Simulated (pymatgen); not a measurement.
# Simulated X-ray powder pattern of Se

Se is trigonal, space group P3₂21 (No. 154). This is a computed pattern, not a measured one: kinematic X-ray intensities for Co Kα₁ radiation (1.7890 Å) from 5° to 70°, with the atoms at rest and neutral spherical atoms. Lines under 1 % of the strongest are left out. Each line is drawn as a peak 0.20° wide.

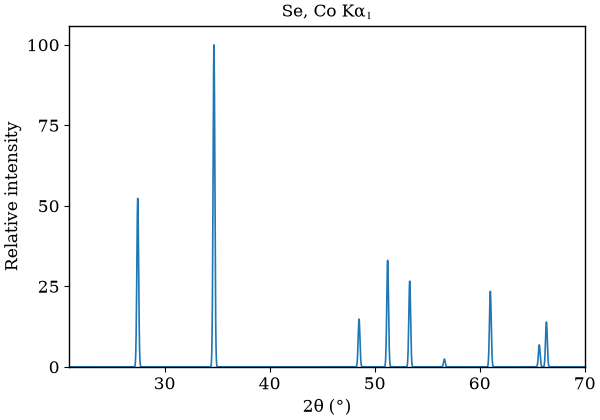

## Questions

1. What d belongs to the highest line, at 2θ = 34.70°?
2. Where would the line at 53.33° stand with Cr Kα radiation (2.291 Å)?
3. (100) stands at 27.44° and (003) at 65.66°. What are a and c of this trigonal cell?

## Answers

1. d = λ / (2 sin θ) = 1.7890 / (2 × sin 17.350°) = 3.000 Å; the planes are (011).
2. The spacing stays at 1.993 Å, so sin θ = 2.291 / (2 × 1.993) = 0.5748 and 2θ = 70.2°.
3. (100) gives a = d√(4(h² + hk + k²)/3) = 3.772 × 1.155 = 4.36 Å; (003) gives c = 3d = 3 × 1.650 = 4.95 Å.

Run time: 2.3 s on 1 thread of Arm Neoverse N1, shared host (pymatgen, X-ray powder pattern, Se).
